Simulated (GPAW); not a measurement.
# SnO2 (Cassiterite): convergence and level of theory in optics

How far do the settings move the optical read-outs of SnO2 (Cassiterite)?

Main program and level: GPAW 26.7.0; DFT, PBE, plane-wave PAW (GPAW data sets), scalar-relativistic, RPA, optical limit.

## (1) Set-up

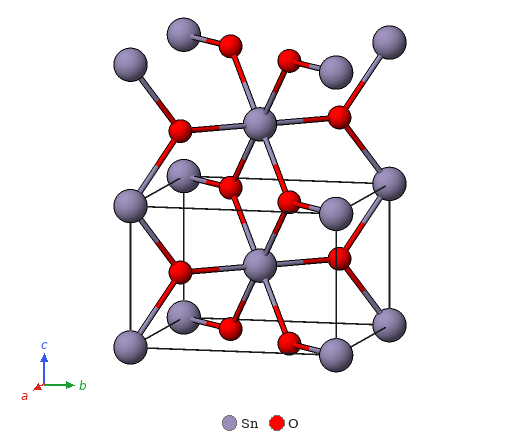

Start, viewed slightly off an axis; tin purple, oxygen red. 1×1×2 cells are drawn. Some periodic images of atoms are drawn too.

Structure file:

```xyz
6
Lattice="4.7380 0.0000 0.0000 0.0000 4.7380 0.0000 0.0000 0.0000 3.1865" Properties=species:S:1:pos:R:3 pbc="T T T"
Sn    2.3690    2.3690    1.5933
Sn    0.0000    0.0000    0.0000
O     3.8240    0.9140    1.5933
O     3.2830    3.2830    0.0000
O     0.9140    3.8240    1.5933
O     1.4550    1.4550    0.0000
```

## (2) Bands for the response

At the fixed density, many empty bands are solved on the mesh of the response, since the spectrum sums over them.

This step: DFT, PBE, plane-wave PAW (GPAW data sets), scalar-relativistic, bands at fixed density (GPAW 26.7.0).

Contents of nscf.py:

```python
from ase.dft.bandgap import bandgap
from gpaw import GPAW, FermiDirac

calc = GPAW('gs.gpw').fixed_density(kpts={'size': (7, 7, 10), 'gamma': True}, nbands=72, convergence={'bands': 66},
                                    occupations=FermiDirac(0.001), txt='nscf.txt')
print('gap (eV)', bandgap(calc, output=None)[0])
print('direct gap (eV)', bandgap(calc, direct=True, output=None)[0])
print('top band over the Fermi level (eV)', min(calc.get_eigenvalues(kpt=k)[65] for k in range(len(calc.get_ibz_k_points()))) - calc.get_fermi_level())
calc.write('full.gpw', mode='all')
```

Launch:

```
> OMP_NUM_THREADS=1 python nscf.py
```

Numbers of over 12 decimals in the logs are rounded to 6 here.

Log:

```text
Diagonalizing LCAO Hamiltonian
Converting LCAO to pw mode
convergence criteria:
- Maximum integral of absolute [eigenst]ate change: 4e-08 eV^2 / valence electron
maximum number of iterations: 150

SCF iterations
|iter     |      energy | eigst |  dens |
|iter:   1||             | +3.36 |       |
|iter:   2||             | +2.13 |       |
|iter:   3||             | +1.08 |       |
[...]
|iter:  21||             | -6.96 |       |
|iter:  22||             | -7.27 |       |
|iter:  23||             | -7.54c|       |
SCF steps: 23
  __  _  _
 | _ |_)|_||  |
 |__||  | ||/\| - 26.7.0

Versions:
  Python: 3.12.14
  ASE:    3.29.0
  Numpy:  2.5.5
  Scipy:  1.18.1
  Libxc:  7.0.0

Input parameters:
  mode=PW(ecut=550.0),
  convergence={'bands': 66},
  gpts=array([27, 27, 18]),
  kpts=MonkhorstPack(size=(7, 7, 10), gamma=True),
  maxiter=150,
  nbands=72,
  occupations=Occupations(name='fermi-dirac', width=0.001, fixmagmom=False),
  parallel={},
  xc=XC(name='PBE')

--- standard output ---
gap (eV) 1.292863
direct gap (eV) 1.292863
top band over the Fermi level (eV) 33.416282
```

Run time: 9.7 min. Hardware: 1 thread of Arm Neoverse V1, shared host; peak memory 0.48 GiB.

This step gave:

* gap on the k-mesh: 1.293 eV
* direct gap on the mesh: 1.293 eV

## (3) Dielectric function, RPA

Transitions between filled and empty bands, summed over the zone, give the optical response, so mesh, band count and broadening shape it.

The induced potential is part of this response.

This step: DFT, PBE, plane-wave PAW (GPAW data sets), scalar-relativistic, RPA, optical limit (GPAW 26.7.0).

Contents of df.py:

```python
from gpaw.response.df import DielectricFunction

df = DielectricFunction('full.gpw', frequencies={'type': 'nonlinear', 'domega0': 0.03, 'omega2': 8},
                        ecut=70,
                        eta=0.12,
                        nbands=66,
                        txt='df.txt')
for direction in ['x', 'z']:
    df.get_dielectric_function(xc='RPA', direction=direction, filename=f'df_{direction}.csv')
```

Launch:

```
> OMP_NUM_THREADS=1 python df.py
```

Log:

```text
Using integrator: PointIntegrator
NonLinearFrequencyDescriptor(from 0.000 to 57.539 eV, 483 points)
Nonperiodic BCs:  [False False False]
Using integrator: PointIntegrator
NonLinearFrequencyDescriptor(from 0.000 to 57.539 eV, 483 points)
Nonperiodic BCs:  [False False False]

Calculating chi0 body with:
    Ground state adapter containing:
    Number of spins: 1
    Number of kpoints: 490
    Number of irreducible kpoints: 96
    Number of completely occupied states: 26
    Number of partially occupied states: 26

    Linear response parametrization:
    q_c: [0.0, 0.0, 0.0]
[...]
Calculating chi0 optical extensions with:
    Ground state adapter containing:
    Number of spins: 1
    Number of kpoints: 490
    Number of irreducible kpoints: 96
    Number of completely occupied states: 26
    Number of partially occupied states: 26

    Linear response parametrization:
    Number of frequency points: 483
    Planewave cutoff: 70.0
    Number of bands: 66
    Number of planewaves: 97
    Broadening (eta): 0.12
Integrating chi0 head and wings.

Symmetries of q_c:
    Direct symmetries (Uq -> q): 8
    Indirect symmetries (TUq -> q): 0
In total 8 allowed symmetries.

96 groups of equivalent kpoints. 80.408163% reduction.

Integral kind: spectral function wings
```

The job ended after 67 s (1 thread; peak memory 0.49 GiB).

Numbers from this step:

```
electronic dielectric constant ε∞, mean over x, y and z (by symmetry where fewer were run) : 4.228
```

The Im ε has structure finer than the step of the table below, so its rows give means over 0.5 eV, whole bins alone (the curve runs from 0 to 14.0 eV). Peaks (eV: height): E ∥ x 3.06: 1.52, 6.93: 4.03, 9.82: 4.55; E ∥ z 6.71: 3.92, 8.83: 8.16, 9.82: 5.26.

Sum at mesh points, not converged in k; values under the direct gap are tails of Lorentzian lines. The Im ε by photon energy; means over each step:

```tsv
photon energy (eV)	E ∥ x	E ∥ z
0.5	0.0120	0.00805
1.0	0.0287	0.0172
1.5	0.0713	0.0290
2.0	0.399	0.0481
2.5	0.732	0.0964
3.0	1.13	0.419
3.5	1.06	0.888
4.0	1.35	1.41
4.5	1.25	1.68
5.0	1.49	1.86
5.5	1.59	2.36
6.0	2.48	2.34
6.5	3.17	3.34
7.0	3.79	3.15
7.5	2.90	4.03
8.0	2.43	5.75
8.5	2.49	6.84
9.0	3.14	6.97
9.5	3.53	4.29
10.0	3.94	4.84
10.5	3.06	3.75
11.0	2.79	2.69
11.5	2.48	2.48
12.0	2.23	1.68
12.5	2.12	1.86
13.0	2.38	2.17
13.5	2.71	2.52
```

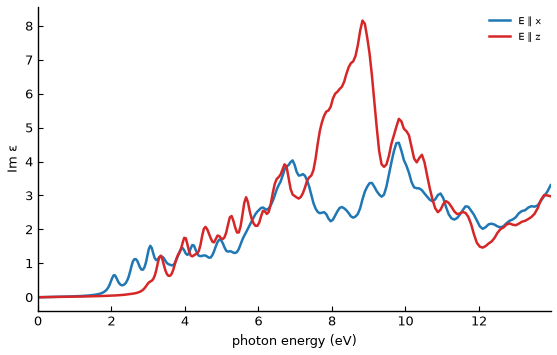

Im ε, plotted against photon energy.

## (4) Scissors of 2 eV

A scissors shift moves all empty bands up rigidly, as a cheap stand-in for the quasiparticle correction.

df.py, as its differences from that of step 3:

```diff
@@ -6,2 +6,3 @@
                         nbands=66,
+                        eshift=2,
                         txt='df.txt')
```

Launch:

```
> OMP_NUM_THREADS=1 python df.py
```

Log:

```text
Using integrator: PointIntegrator
NonLinearFrequencyDescriptor(from 0.000 to 57.539 eV, 483 points)
Nonperiodic BCs:  [False False False]
Using integrator: PointIntegrator
NonLinearFrequencyDescriptor(from 0.000 to 57.539 eV, 483 points)
Nonperiodic BCs:  [False False False]

Calculating chi0 body with:
    Ground state adapter containing:
    Number of spins: 1
    Number of kpoints: 490
    Number of irreducible kpoints: 96
    Number of completely occupied states: 26
    Number of partially occupied states: 26

    Linear response parametrization:
    q_c: [0.0, 0.0, 0.0]
[...]
Calculating chi0 optical extensions with:
    Ground state adapter containing:
    Number of spins: 1
    Number of kpoints: 490
    Number of irreducible kpoints: 96
    Number of completely occupied states: 26
    Number of partially occupied states: 26

    Linear response parametrization:
    Number of frequency points: 483
    Planewave cutoff: 70.0
    Number of bands: 66
    Number of planewaves: 97
    Broadening (eta): 0.12
Integrating chi0 head and wings.

Symmetries of q_c:
    Direct symmetries (Uq -> q): 8
    Indirect symmetries (TUq -> q): 0
In total 8 allowed symmetries.

96 groups of equivalent kpoints. 80.408163% reduction.

Integral kind: spectral function wings
```

It took 67 s on 1 thread; peak memory 0.49 GiB.

This step gave:

| Quantity | Value |
| --- | --- |
| electronic dielectric constant ε∞, mean over x, y and z (by symmetry where fewer were run) | 3.582 |
| main peak of Im epsilon, first axis | 11.79 eV |

The Im ε, E ∥ x has structure finer than the step of the table below, so its rows give means over 1 eV, whole bins alone (the curve runs from 0 to 14.0 eV). Peaks (eV: height): base run 3.1: 1.52, 6.9: 4.03, 9.8: 4.55; scissors of 2 eV 5.1: 1.52, 8.9: 4.01, 11.8: 4.58.

The runs together, line E ∥ x. The Im ε, E ∥ x by photon energy; means over each step:

```tsv
photon energy (eV)	base run	scissors of 2 eV
1	0.0311	0.00741
2	0.335	0.0177
3	1.10	0.0421
4	1.24	0.344
5	1.38	1.11
6	2.41	1.25
7	3.58	1.39
8	2.49	2.41
9	2.94	3.58
10	3.76	2.50
11	2.72	2.95
12	2.30	3.77
13	2.38	2.73
```

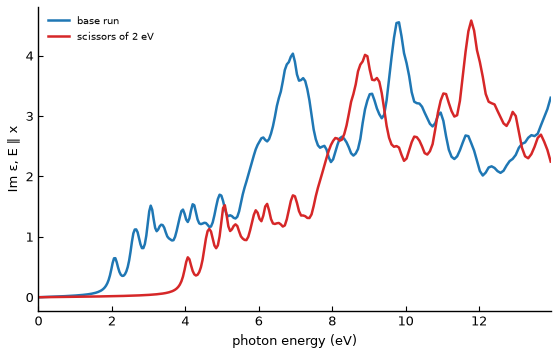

Im ε, E ∥ x against photon energy.

ε∞ goes from 4.23 to 3.58, at about the same cost with the bands' step included (this step alone took 67 s, against 67 s).

## (5) Scissors of 3 eV

The gap is opened by hand; the transitions move up and the static response falls.

df.py, as its differences from that of step 4:

```diff
@@ -6,3 +6,3 @@
                         nbands=66,
-                        eshift=2,
+                        eshift=3,
                         txt='df.txt')
```

Launch:

```
> OMP_NUM_THREADS=1 python df.py
```

Log:

```text
Using integrator: PointIntegrator
NonLinearFrequencyDescriptor(from 0.000 to 57.539 eV, 483 points)
Nonperiodic BCs:  [False False False]
Using integrator: PointIntegrator
NonLinearFrequencyDescriptor(from 0.000 to 57.539 eV, 483 points)
Nonperiodic BCs:  [False False False]

Calculating chi0 body with:
    Ground state adapter containing:
    Number of spins: 1
    Number of kpoints: 490
    Number of irreducible kpoints: 96
    Number of completely occupied states: 26
    Number of partially occupied states: 26

    Linear response parametrization:
    q_c: [0.0, 0.0, 0.0]
[...]
Calculating chi0 optical extensions with:
    Ground state adapter containing:
    Number of spins: 1
    Number of kpoints: 490
    Number of irreducible kpoints: 96
    Number of completely occupied states: 26
    Number of partially occupied states: 26

    Linear response parametrization:
    Number of frequency points: 483
    Planewave cutoff: 70.0
    Number of bands: 66
    Number of planewaves: 97
    Broadening (eta): 0.12
Integrating chi0 head and wings.

Symmetries of q_c:
    Direct symmetries (Uq -> q): 8
    Indirect symmetries (TUq -> q): 0
In total 8 allowed symmetries.

96 groups of equivalent kpoints. 80.408163% reduction.

Integral kind: spectral function wings
```

It took 67 s on 1 thread; peak memory 0.49 GiB.

Read-outs, printed or worked out from the files:

* electronic dielectric constant ε∞, mean over x, y and z (by symmetry where fewer were run): 3.362
* main peak of Im epsilon, first axis: 12.78 eV

The Im ε, E ∥ x has structure finer than the step of the table below, so its rows give means over 0.5 eV, whole bins alone (the curve runs from 0 to 14.0 eV). Peaks (eV: height): base run 3.06: 1.52, 6.93: 4.03, 9.82: 4.55; scissors of 3 eV 6.07: 1.52, 9.89: 4.01, 12.75: 4.54.

The runs together, line E ∥ x. Im ε, E ∥ x against photon energy; means over each step:

```tsv
photon energy (eV)	base run	scissors of 3 eV
0.5	0.0120	0.00238
1.0	0.0287	0.00488
1.5	0.0713	0.00764
2.0	0.399	0.0108
2.5	0.732	0.0148
3.0	1.13	0.0200
3.5	1.06	0.0277
4.0	1.35	0.0416
4.5	1.25	0.0821
5.0	1.49	0.408
5.5	1.59	0.736
6.0	2.48	1.14
6.5	3.17	1.07
7.0	3.79	1.35
7.5	2.90	1.25
8.0	2.43	1.49
8.5	2.49	1.60
9.0	3.14	2.48
9.5	3.53	3.17
10.0	3.94	3.79
10.5	3.06	2.91
11.0	2.79	2.44
11.5	2.48	2.50
12.0	2.23	3.14
12.5	2.12	3.54
13.0	2.38	3.95
13.5	2.71	3.07
```

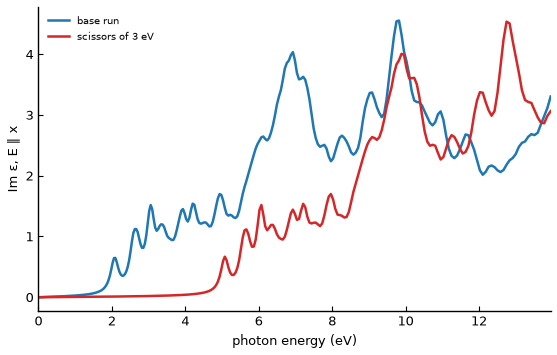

Im ε, E ∥ x against photon energy.

ε∞ goes from 4.23 to 3.36, at about the same cost with the bands' step included (this step alone took 67 s, against 67 s).

## (6) ALDA kernel

The adiabatic LDA kernel adds short-range exchange and correlation to the response; in crystals it binds no excitons.

This step: DFT, PBE, plane-wave PAW (GPAW data sets), scalar-relativistic, linear-response TDDFT with the ALDA kernel, optical limit (GPAW 26.7.0).

Contents of df.py:

```python
from gpaw.response.df import DielectricFunction

df = DielectricFunction('full.gpw', frequencies={'type': 'nonlinear', 'domega0': 0.03, 'omega2': 8},
                        ecut=70,
                        eta=0.12,
                        nbands=66,
                        txt='df.txt')
for direction in ['x', 'z']:
    df.get_dielectric_function(xc='ALDA', direction=direction, filename=f'df_{direction}.csv')
```

Launch:

```
> OMP_NUM_THREADS=1 python df.py
```

Log:

```text
Using integrator: PointIntegrator
NonLinearFrequencyDescriptor(from 0.000 to 57.539 eV, 483 points)
Nonperiodic BCs:  [False False False]
Using integrator: PointIntegrator
NonLinearFrequencyDescriptor(from 0.000 to 57.539 eV, 483 points)
Nonperiodic BCs:  [False False False]

Calculating chi0 body with:
    Ground state adapter containing:
    Number of spins: 1
    Number of kpoints: 490
    Number of irreducible kpoints: 96
    Number of completely occupied states: 26
    Number of partially occupied states: 26

    Linear response parametrization:
    q_c: [0.0, 0.0, 0.0]
[...]
Calculating chi0 optical extensions with:
    Ground state adapter containing:
    Number of spins: 1
    Number of kpoints: 490
    Number of irreducible kpoints: 96
    Number of completely occupied states: 26
    Number of partially occupied states: 26

    Linear response parametrization:
    Number of frequency points: 483
    Planewave cutoff: 70.0
    Number of bands: 66
    Number of planewaves: 97
    Broadening (eta): 0.12
Integrating chi0 head and wings.

Symmetries of q_c:
    Direct symmetries (Uq -> q): 8
    Indirect symmetries (TUq -> q): 0
In total 8 allowed symmetries.

96 groups of equivalent kpoints. 80.408163% reduction.

Integral kind: spectral function wings
```

It took 81 s on 1 thread; peak memory 1.1 GiB.

Read-outs, printed or worked out from the files:

```
electronic dielectric constant ε∞, mean over x, y and z (by symmetry where fewer were run) : 4.291
```

The Im ε, E ∥ x has structure finer than the step of the table below, so its rows give means over 1 eV, whole bins alone (the curve runs from 0 to 14.0 eV). Peaks (eV: height): base run 3.1: 1.52, 6.9: 4.03, 9.8: 4.55; ALDA kernel 3.1: 1.53, 6.9: 4.02, 9.8: 4.70.

The runs together, line E ∥ x. Table of Im ε, E ∥ x by photon energy; means over each step:

```tsv
photon energy (eV)	base run	ALDA kernel
1	0.0311	0.0314
2	0.335	0.338
3	1.10	1.11
4	1.24	1.25
5	1.38	1.38
6	2.41	2.39
7	3.58	3.58
8	2.49	2.54
9	2.94	3.03
10	3.76	3.89
11	2.72	2.75
12	2.30	2.36
13	2.38	2.56
```

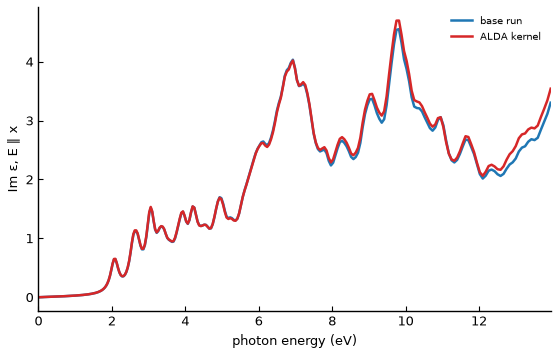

Im ε, E ∥ x against photon energy.

ε∞ goes from 4.23 to 4.29, at about the same cost with the bands' step included (this step alone took 81 s, against 67 s).

## (7) ALDA kernel with scissors of 0.5 eV

df.py, as its differences from that of step 6:

```diff
@@ -6,2 +6,3 @@
                         nbands=66,
+                        eshift=0.5,
                         txt='df.txt')
```

Launch:

```
> OMP_NUM_THREADS=1 python df.py
```

Log:

```text
Using integrator: PointIntegrator
NonLinearFrequencyDescriptor(from 0.000 to 57.539 eV, 483 points)
Nonperiodic BCs:  [False False False]
Using integrator: PointIntegrator
NonLinearFrequencyDescriptor(from 0.000 to 57.539 eV, 483 points)
Nonperiodic BCs:  [False False False]

Calculating chi0 body with:
    Ground state adapter containing:
    Number of spins: 1
    Number of kpoints: 490
    Number of irreducible kpoints: 96
    Number of completely occupied states: 26
    Number of partially occupied states: 26

    Linear response parametrization:
    q_c: [0.0, 0.0, 0.0]
[...]
Calculating chi0 optical extensions with:
    Ground state adapter containing:
    Number of spins: 1
    Number of kpoints: 490
    Number of irreducible kpoints: 96
    Number of completely occupied states: 26
    Number of partially occupied states: 26

    Linear response parametrization:
    Number of frequency points: 483
    Planewave cutoff: 70.0
    Number of bands: 66
    Number of planewaves: 97
    Broadening (eta): 0.12
Integrating chi0 head and wings.

Symmetries of q_c:
    Direct symmetries (Uq -> q): 8
    Indirect symmetries (TUq -> q): 0
In total 8 allowed symmetries.

96 groups of equivalent kpoints. 80.408163% reduction.

Integral kind: spectral function wings
```

Elapsed: 80 s, on 1 thread; peak memory 1.1 GiB.

Read-outs, printed or worked out from the files:

```
electronic dielectric constant ε∞, mean over x, y and z (by symmetry where fewer were run) : 4.087
main peak of Im epsilon, first axis                                                        : 10.29 eV
```

(Continued in part 2 of 2.)

[Machine, clock and banner lines and Python warnings are left out of the logs.]

[Logs are printed without paths, hosts, clocks, repeated set-up lines and the standing remarks that a program may print on its own settings, such as how far it seeks lower states.]

[Hosts, paths, dates, database ids (printed as entryN), source tags and the programs' standing remarks are cut or masked in the printed files.]
